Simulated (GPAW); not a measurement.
# O K edges of TiO2, ZrO2 and KTaO3

How do the cations around the absorber shape the O K edge?

Each spectrum comes from a core-hole supercell calculation (GPAW, PBE, full core hole (charged cell), supercells with 5.5 to 6.9 Å between holes, Gaussian full width 0.9 eV up to 4 eV, rising linearly to 3.5 eV at 25 eV, without spin-orbit coupling). Logs are left out.

The database entry behind the starting cell differs from later determinations by our own check (about 0.5 % short), so it need not match the best structure at ambient conditions.

**1. The absorbers**

| crystal | absorber's surroundings | own zero (eV) | rising edge (eV) | first and strongest maxima up to 24 eV above its own zero, eV (height) |
| --- | --- | --- | --- | --- |
| TiO2 (Rutile, P4_2/mnm) | 2 Ti at 1.95 Å and 1 Ti at 1.98 Å (distorted trigonal planar, site symmetry m2m) | 529.0 | 529.2 | 0.9 eV (1.76), 3.7 eV (2.38), 10.2 eV (1.29) and 13.2 eV (1.76) |
| ZrO2 (Cubic zirconia, Fm-3m) | 4 Zr at 2.20 Å (tetrahedral, site symmetry -43m) | 530.6 | 530.6 | 0.6 eV (1.75), 3.6 eV (2.97), 11.3 eV (1.44) and 22.6 eV (1.15) |
| KTaO3 (Pm-3m) | 2 Ta at 1.99 Å (linear, site symmetry 4/mmm) | 529.2 | 530.3 | 2.4 eV (1.92), 7.7 eV (2.76), 12.7 eV (1.28) and 20.6 eV (1.11) |

The rising edge is the photon energy at which the scaled intensity first reaches 0.6 (total-energy differences plus the lowest empty eigenvalue of the charged cell, less 8.9 eV, the free-atom term for the hole's spin); it carries a common error. Such values are good to a few eV.

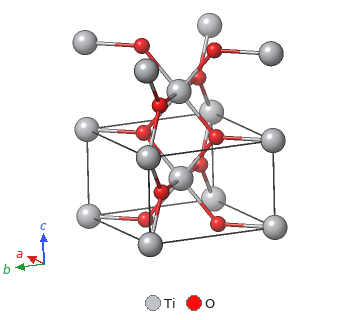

TiO2 (Rutile, P4_2/mnm) (titanium light grey, oxygen red). 1×1×2 cells are drawn. Some periodic images of atoms are drawn too.

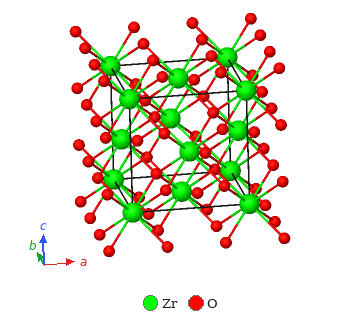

ZrO2 (Cubic zirconia, Fm-3m) (zirconium green, oxygen red). Some periodic images of atoms are drawn too.

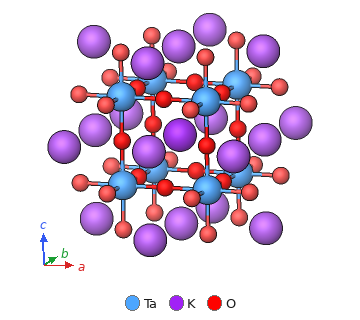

KTaO3 (Pm-3m) (tantalum blue, potassium purple, oxygen red). Some periodic images of atoms are drawn too.

**2. The spectra**

Energy from 529.0 eV, the lowest zero; each curve has a mean of 1 over its first 20 eV:

```
E (eV)  TiO2  ZrO2  KTaO3
  -2.0  0.00  0.00   0.00
  -0.5  0.05  0.00   0.00
   1.0  1.74  0.02   0.44
   2.5  0.38  1.40   1.92
   4.0  2.21  0.54   0.25
   5.5  0.18  2.70   0.73
   7.0  0.09  0.76   2.05
   8.5  0.58  0.71   2.36
  10.0  1.28  0.35   1.05
  11.5  1.30  0.65   0.94
  13.0  1.76  1.44   1.27
  14.5  1.49  1.34   0.81
  16.0  1.23  1.05   0.35
  17.5  0.64  0.89   0.40
  19.0  0.40  0.78   0.77
  20.5  0.50  0.62   1.10
  22.0  0.71  0.77   0.91
  23.5  0.85  1.09   0.49
  25.0  0.82  1.08   0.31
  26.5  0.70  0.71   0.40
  28.0  0.59  0.48   0.68
  29.5  0.62  0.47   0.90
  31.0  0.72  0.53   1.04
```

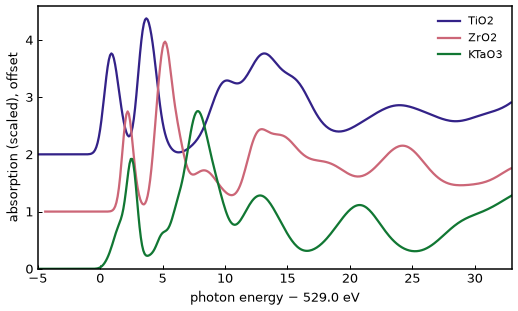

The O K edges.

**3. Reading**

After the best relative shift (up to 4 eV allowed) the most alike pair, ZrO2 (Cubic zirconia, Fm-3m) and TiO2 (Rutile, P4_2/mnm), differs by 36 % r.m.s., the least alike, KTaO3 (Pm-3m) and ZrO2 (Cubic zirconia, Fm-3m), by 63 %. Between 0 and 20 eV on the axis shown, these two part most near 5.2 eV, where ZrO2 (Cubic zirconia, Fm-3m) is higher by 2.3. The rising edges span 1.4 eV, lowest for TiO2 (Rutile, P4_2/mnm). For TiO2 (Rutile, P4_2/mnm): a K edge sees empty p states; the first features are O p mixed into the empty d states of the Ti neighbours, and the broad ones above probably into the cations' higher empty bands. Ti is d⁰ and octahedral here, so the pair, 2.8 eV apart, is its t₂g and e_g bands. For ZrO2 (Cubic zirconia, Fm-3m): a K edge sees empty p states; the first features are O p mixed into the empty d states of the Zr neighbours, and the broad ones above probably into the cations' higher empty bands. For KTaO3 (Pm-3m): a K edge sees empty p states; the first features are O p mixed into the empty d states of the Ta neighbours, and the broad ones above probably into the cations' higher empty bands.

 Lifetime broadening is put in by hand, and intensities beyond about 20 eV depend on it. Meshes are coarse enough for small ripples in TiO2 (Rutile, P4_2/mnm), ZrO2 (Cubic zirconia, Fm-3m) and KTaO3 (Pm-3m). Some cells keep the holes under 6.5 Å apart, so shapes are probably not fully converged. The structures are entries of the Crystallography Open Database, used as given.

Wall times in the study that this comes from, which may hold more runs than are used here (GPAW, PBE, cutoff 500 eV), on shared hosts:

| run | formula | atoms | k-mesh | spectrum's k-mesh | empty bands | core hole | hardware | runs | wall time |
| --- | --- | --- | --- | --- | --- | --- | --- | --- | --- |
| SCF | KTaO3 | 5 | 6×6×6 | – | – | – | 4 MPI ranks of Arm Neoverse V1 | 1 | 11 s |
| SCF | KTaO3 | 20 | 3×3×3 | – | – | – | 4 MPI ranks of Arm Neoverse V1 | 1 | 48 s |
| core-level spectrum | KTaO3 | 20 | 3×3×3 | 4×4×4 | 174 | FCH | 4 MPI ranks of Arm Neoverse V1 | 1 | 3.9 min |
| SCF | ZrO2 | 3 | 8×8×8 | – | – | – | 4 MPI ranks of Intel Xeon Platinum 8559C (Emerald Rapids) | 1 | 5.6 s |
| SCF | ZrO2 | 18 | 3×4×4 | – | – | – | 4 MPI ranks of Intel Xeon Platinum 8559C (Emerald Rapids) | 5 | 50 s to 2.3 min each |
| core-level spectrum | ZrO2 | 18 | 3×4×4 | 4×5×5 | 149 | FCH | 4 MPI ranks of Intel Xeon Platinum 8559C (Emerald Rapids) | 1 | 4 min |
| SCF | TiO2 | 6 | 6×6×8 | – | – | – | 2 MPI ranks of AMD EPYC 7R43 (Zen 3) | 1 | 30 s |
| SCF | TiO2 | 12 | 4×4×4 | – | – | – | 2 MPI ranks of AMD EPYC 7R43 (Zen 3) | 1 | 82 s |
| core-level spectrum | TiO2 | 12 | 4×4×4 | 5×5×5 | 97 | FCH | 2 MPI ranks of AMD EPYC 7R43 (Zen 3) | 1 | 3.5 min |

[Logs are printed without paths, hosts, clocks, repeated set-up lines and the standing remarks that a program may print on its own settings, such as how far it seeks lower states.]

[Hosts, paths, dates, database ids (printed as entryN), source tags and the programs' standing remarks are cut or masked in the printed files.]
